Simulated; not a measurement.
**Molecular dynamics, with input and output: CH5NO2Zn (part 1 of 2)**

The run: molecular dynamics of CH5NO2Zn, SMILES N[CH](O)[Zn][OH]. Method and program: RKS r2SCAN-d4/6-31G*.

The geometry comes from this level: PBE0-D4/def2-TZVP. Figures and captions count atoms from 1; the log counts them from 0 in places.

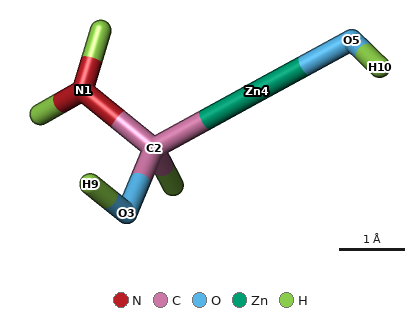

The input geometry (stick view, seen at a tilt; atoms are numbered from 1 in the order of the input). Sticks mark near contacts.

**The input**
```yaml
crystal:
  periodic: [false, false, false]
  atoms:
    - {symbol: N, position_ang: [-0.289435, 0.929682, 1.311056]}
    - {symbol: C, position_ang: [-0.271365, -0.317902, 0.587973]}
    - {symbol: O, position_ang: [0.785448, -1.131201, 1.091582]}
    - {symbol: Zn, position_ang: [-0.043433, -0.118258, -1.356744]}
    - {symbol: O, position_ang: [0.140787, 0.060293, -3.118881]}
    - {symbol: H, position_ang: [-0.693466, 1.697276, 0.797172]}
    - {symbol: H, position_ang: [-0.753753, 0.850677, 2.208862]}
    - {symbol: H, position_ang: [-1.166468, -0.927708, 0.763156]}
    - {symbol: H, position_ang: [1.515820, -0.526711, 1.262460]}
    - {symbol: H, position_ang: [0.775854, -0.516168, -3.546647]}
basis:
  gaussian: {orbitals: "6-31G*"}
hamiltonian: {xc: {name: r2SCAN}, dispersion: d4}
md: {timestep: 0.5 fs, n_steps: 50, ensemble: nvt_langevin, temperature: 1500, initial_velocities: maxwell_boltzmann, friction: 0.01, seed: 494}
```

Run as:
```bash
dft run in.yaml --threads 4 --pin off --events-out ev --progress --plain --max-ram 10444MiB
```

**What the program printed**
```
Functional definition: r2SCAN
  name "r2SCAN"
  cite "Furness, Kaplan, Ning, Perdew & Sun, J. Phys. Chem. Lett. 11, 8208 (2020) doi:10.1021/acs.jpclett.0c02405"
  cite "Furness, Kaplan, Ning, Perdew & Sun, J. Phys. Chem. Lett. 11, 9248 (2020) doi:10.1021/acs.jpclett.0c03077"
  parent r2scan
  parameter k0 = 0.174
  parameter k1 = 0.065
  parameter a1 = 4.9479
  exchange = r2scan_x(k0 = k0, k1 = k1, a1 = a1)
  correlation = r2scan_c
1227 factors; their error is unknown
mean field evaluation 1: about -55093.1427 eV, gradient 9.6e1 eV
mean field evaluation 2: about -55003.9120 eV, gradient 2.1e2 eV
mean field evaluation 4: about -55108.2720 eV, gradient 1.9e1 eV
mean field evaluation 8: about -55108.9311 eV, gradient 3.0e-1 eV
mean field evaluation 16: about -55108.8785 eV, gradient 2.7e-3 eV
mean field -55108.87851550 eV, -2025.2139313052 hartree, gradient 9.9e-6 eV, S^2 0.000000; 0 other end points of the search recorded, 0 dependent functions left out
the calculation of the forces begins
reference -55108.87853000 eV, -2025.2139318378 hartree; 32, 32 occupied and 74, 74 virtual orbitals, 1227 factors
md step     0: t =     0.00 fs  T =  1350.0 K  F+E_penalty+E_count = -55108.91919555 eV  E_kin = 1.745010 eV  (30 SCF iters)
these checks for a lower state are left out or cut short: starts, cluster_reference, orbital_swaps, neighbouring_geometries, increment
1227 factors; their error is unknown
mean field -55108.82986344 eV, -2025.2121433751 hartree, gradient 2.3e-5 eV, S^2 0.000000; 0 other end points of the search recorded, 0 dependent functions left out
the calculation of the forces begins
reference -55108.82987799 eV, -2025.2121439095 hartree; 32, 32 occupied and 74, 74 virtual orbitals, 1227 factors
md step     1: t =     0.50 fs  T =  1325.0 K  F+E_penalty+E_count = -55108.87052957 eV  E_kin = 1.712670 eV  (31 SCF iters, 3 dispersion substeps)
[... from here on the SCF iterations and repeated set-up lines of each step are left out, up to the last step ...]
md step     2: t =     1.00 fs  T =  1231.6 K  F+E_penalty+E_count = -55108.76243276 eV  E_kin = 1.592009 eV  (31 SCF iters, 3 dispersion substeps)
md step     3: t =     1.50 fs  T =  1148.7 K  F+E_penalty+E_count = -55108.63317562 eV  E_kin = 1.484754 eV  (31 SCF iters, 3 dispersion substeps)
md step     4: t =     2.00 fs  T =  1027.9 K  F+E_penalty+E_count = -55108.53389128 eV  E_kin = 1.328701 eV  (31 SCF iters, 3 dispersion substeps)
md step     5: t =     2.50 fs  T =  1004.1 K  F+E_penalty+E_count = -55108.49056084 eV  E_kin = 1.297921 eV  (32 SCF iters, 3 dispersion substeps)
md step     6: t =     3.00 fs  T =   959.2 K  F+E_penalty+E_count = -55108.46867790 eV  E_kin = 1.239886 eV  (31 SCF iters, 3 dispersion substeps)
md step     7: t =     3.50 fs  T =   947.0 K  F+E_penalty+E_count = -55108.42212269 eV  E_kin = 1.224153 eV  (32 SCF iters, 3 dispersion substeps)
md step     8: t =     4.00 fs  T =   911.2 K  F+E_penalty+E_count = -55108.32992417 eV  E_kin = 1.177799 eV  (32 SCF iters, 3 dispersion substeps)
md step     9: t =     4.50 fs  T =   777.6 K  F+E_penalty+E_count = -55108.19305177 eV  E_kin = 1.005133 eV  (32 SCF iters, 3 dispersion substeps)
md step    10: t =     5.00 fs  T =   707.6 K  F+E_penalty+E_count = -55108.04053765 eV  E_kin = 0.914627 eV  (33 SCF iters, 3 dispersion substeps)
md step    11: t =     5.50 fs  T =   665.5 K  F+E_penalty+E_count = -55107.90093055 eV  E_kin = 0.860234 eV  (33 SCF iters, 3 dispersion substeps)
md step    12: t =     6.00 fs  T =   583.2 K  F+E_penalty+E_count = -55107.79015147 eV  E_kin = 0.753860 eV  (33 SCF iters, 3 dispersion substeps)
md step    13: t =     6.50 fs  T =   625.6 K  F+E_penalty+E_count = -55107.71414431 eV  E_kin = 0.808625 eV  (33 SCF iters, 3 dispersion substeps)
md step    14: t =     7.00 fs  T =   584.8 K  F+E_penalty+E_count = -55107.67869262 eV  E_kin = 0.755888 eV  (34 SCF iters, 3 dispersion substeps)
md step    15: t =     7.50 fs  T =   606.5 K  F+E_penalty+E_count = -55107.69105647 eV  E_kin = 0.784013 eV  (33 SCF iters, 3 dispersion substeps)
md step    16: t =     8.00 fs  T =   673.4 K  F+E_penalty+E_count = -55107.74922842 eV  E_kin = 0.870491 eV  (33 SCF iters, 3 dispersion substeps)
md step    17: t =     8.50 fs  T =   752.4 K  F+E_penalty+E_count = -55107.83241019 eV  E_kin = 0.972513 eV  (33 SCF iters, 3 dispersion substeps)
md step    18: t =     9.00 fs  T =   822.3 K  F+E_penalty+E_count = -55107.89728462 eV  E_kin = 1.062863 eV  (32 SCF iters, 3 dispersion substeps)
md step    19: t =     9.50 fs  T =   902.0 K  F+E_penalty+E_count = -55107.90218686 eV  E_kin = 1.165948 eV  (32 SCF iters, 3 dispersion substeps)
md step    20: t =    10.00 fs  T =   872.0 K  F+E_penalty+E_count = -55107.81839015 eV  E_kin = 1.127138 eV  (32 SCF iters, 3 dispersion substeps)
md step    21: t =    10.50 fs  T =   740.4 K  F+E_penalty+E_count = -55107.66681827 eV  E_kin = 0.956994 eV  (32 SCF iters, 3 dispersion substeps)
md step    22: t =    11.00 fs  T =   660.0 K  F+E_penalty+E_count = -55107.53222897 eV  E_kin = 0.853126 eV  (31 SCF iters, 3 dispersion substeps)
md step    23: t =    11.50 fs  T =   647.8 K  F+E_penalty+E_count = -55107.51753493 eV  E_kin = 0.837299 eV  (32 SCF iters, 3 dispersion substeps)
md step    24: t =    12.00 fs  T =   720.7 K  F+E_penalty+E_count = -55107.62434478 eV  E_kin = 0.931518 eV  (32 SCF iters, 3 dispersion substeps)
md step    25: t =    12.50 fs  T =   873.4 K  F+E_penalty+E_count = -55107.77949426 eV  E_kin = 1.129003 eV  (32 SCF iters, 3 dispersion substeps)
md step    26: t =    13.00 fs  T =  1025.0 K  F+E_penalty+E_count = -55107.89638049 eV  E_kin = 1.324973 eV  (32 SCF iters, 3 dispersion substeps)
md step    27: t =    13.50 fs  T =  1041.8 K  F+E_penalty+E_count = -55107.92159318 eV  E_kin = 1.346603 eV  (32 SCF iters, 3 dispersion substeps)
md step    28: t =    14.00 fs  T =   954.4 K  F+E_penalty+E_count = -55107.88213827 eV  E_kin = 1.233622 eV  (33 SCF iters, 3 dispersion substeps)
md step    29: t =    14.50 fs  T =   934.6 K  F+E_penalty+E_count = -55107.82569275 eV  E_kin = 1.208081 eV  (33 SCF iters, 3 dispersion substeps)
md step    30: t =    15.00 fs  T =   886.3 K  F+E_penalty+E_count = -55107.77905432 eV  E_kin = 1.145610 eV  (33 SCF iters, 3 dispersion substeps)
md step    31: t =    15.50 fs  T =   901.8 K  F+E_penalty+E_count = -55107.77007280 eV  E_kin = 1.165662 eV  (33 SCF iters, 3 dispersion substeps)
md step    32: t =    16.00 fs  T =   969.6 K  F+E_penalty+E_count = -55107.80999282 eV  E_kin = 1.253295 eV  (33 SCF iters, 3 dispersion substeps)
md step    33: t =    16.50 fs  T =   996.0 K  F+E_penalty+E_count = -55107.90077416 eV  E_kin = 1.287482 eV  (32 SCF iters, 3 dispersion substeps)
md step    34: t =    17.00 fs  T =  1139.8 K  F+E_penalty+E_count = -55108.03659194 eV  E_kin = 1.473330 eV  (33 SCF iters, 3 dispersion substeps)
md step    35: t =    17.50 fs  T =  1272.6 K  F+E_penalty+E_count = -55108.19121246 eV  E_kin = 1.644974 eV  (32 SCF iters, 3 dispersion substeps)
md step    36: t =    18.00 fs  T =  1319.4 K  F+E_penalty+E_count = -55108.33862612 eV  E_kin = 1.705395 eV  (32 SCF iters, 3 dispersion substeps)
md step    37: t =    18.50 fs  T =  1365.1 K  F+E_penalty+E_count = -55108.44365777 eV  E_kin = 1.764506 eV  (31 SCF iters, 3 dispersion substeps)
md step    38: t =    19.00 fs  T =  1429.8 K  F+E_penalty+E_count = -55108.46743795 eV  E_kin = 1.848149 eV  (31 SCF iters, 3 dispersion substeps)
md step    39: t =    19.50 fs  T =  1345.3 K  F+E_penalty+E_count = -55108.40080980 eV  E_kin = 1.738888 eV  (31 SCF iters, 3 dispersion substeps)
md step    40: t =    20.00 fs  T =  1234.3 K  F+E_penalty+E_count = -55108.30695832 eV  E_kin = 1.595504 eV  (31 SCF iters, 3 dispersion substeps)
md step    41: t =    20.50 fs  T =  1169.0 K  F+E_penalty+E_count = -55108.25817390 eV  E_kin = 1.510997 eV  (31 SCF iters, 3 dispersion substeps)
md step    42: t =    21.00 fs  T =  1160.6 K  F+E_penalty+E_count = -55108.25801399 eV  E_kin = 1.500176 eV  (31 SCF iters, 3 dispersion substeps)
md step    43: t =    21.50 fs  T =  1217.1 K  F+E_penalty+E_count = -55108.27939970 eV  E_kin = 1.573285 eV  (31 SCF iters, 3 dispersion substeps)
md step    44: t =    22.00 fs  T =  1103.5 K  F+E_penalty+E_count = -55108.27689197 eV  E_kin = 1.426391 eV  (31 SCF iters, 3 dispersion substeps)
md step    45: t =    22.50 fs  T =  1058.7 K  F+E_penalty+E_count = -55108.23334383 eV  E_kin = 1.368481 eV  (31 SCF iters, 3 dispersion substeps)
md step    46: t =    23.00 fs  T =   968.3 K  F+E_penalty+E_count = -55108.14860856 eV  E_kin = 1.251577 eV  (31 SCF iters, 3 dispersion substeps)
md step    47: t =    23.50 fs  T =   905.9 K  F+E_penalty+E_count = -55108.04061466 eV  E_kin = 1.171002 eV  (31 SCF iters, 3 dispersion substeps)
md step    48: t =    24.00 fs  T =   829.4 K  F+E_penalty+E_count = -55107.93193410 eV  E_kin = 1.072106 eV  (31 SCF iters, 3 dispersion substeps)
md step    49: t =    24.50 fs  T =   764.2 K  F+E_penalty+E_count = -55107.85510277 eV  E_kin = 0.987782 eV  (31 SCF iters, 3 dispersion substeps)
these checks for a lower state are left out or cut short: starts, cluster_reference, orbital_swaps, neighbouring_geometries, increment
1227 factors; their error is unknown
mean field -55107.79263156 eV, -2025.1740258065 hartree, gradient 1.5e-5 eV, S^2 0.000000; 0 other end points of the search recorded, 0 dependent functions left out
the calculation of the forces begins
reference -55107.79264605 eV, -2025.1740263387 hartree; 32, 32 occupied and 74, 74 virtual orbitals, 1227 factors
1227 factors; their error is unknown
mean field evaluation 416: about -55107.7926 eV, gradient 2.2e-5 eV
mean field -55107.79263156 eV, -2025.1740258065 hartree, gradient 2.2e-5 eV, S^2 0.000000; 1 other end points of the search recorded, 0 dependent functions left out
the calculation of the forces begins
reference -55107.79264605 eV, -2025.1740263387 hartree; 32, 32 occupied and 74, 74 virtual orbitals, 1227 factors
md step    50: t =    25.00 fs  T =   744.2 K  F+E_penalty+E_count = -55107.83314307 eV  E_kin = 0.961997 eV  (31 SCF iters, 3 dispersion substeps)
```

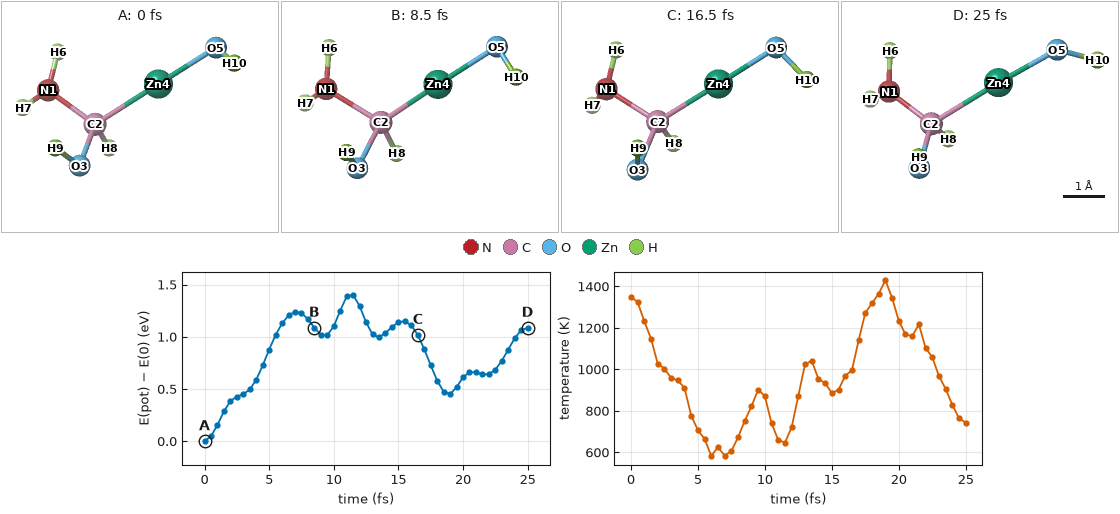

Frames of the molecular dynamics (ball-and-stick, seen at a tilt) above the curves, on which the letters mark them. The trajectory kept here has 51 frames over 25 fs. The temperature starts at 1350 K, ranges from 583 to 1430 K and averages 1062 K over the second half. The potential energy ends 1.086 eV above its first value. After an unweighted best fit of the last frame on the first, the root-mean-square displacement is 0.40 Å, and H10 has moved furthest (0.71 Å).

Cost: the run behind this (10 atoms in its input) took 2.3 min on 4 threads of Arm Neoverse V1. The host was shared with other jobs. The program was a development build.
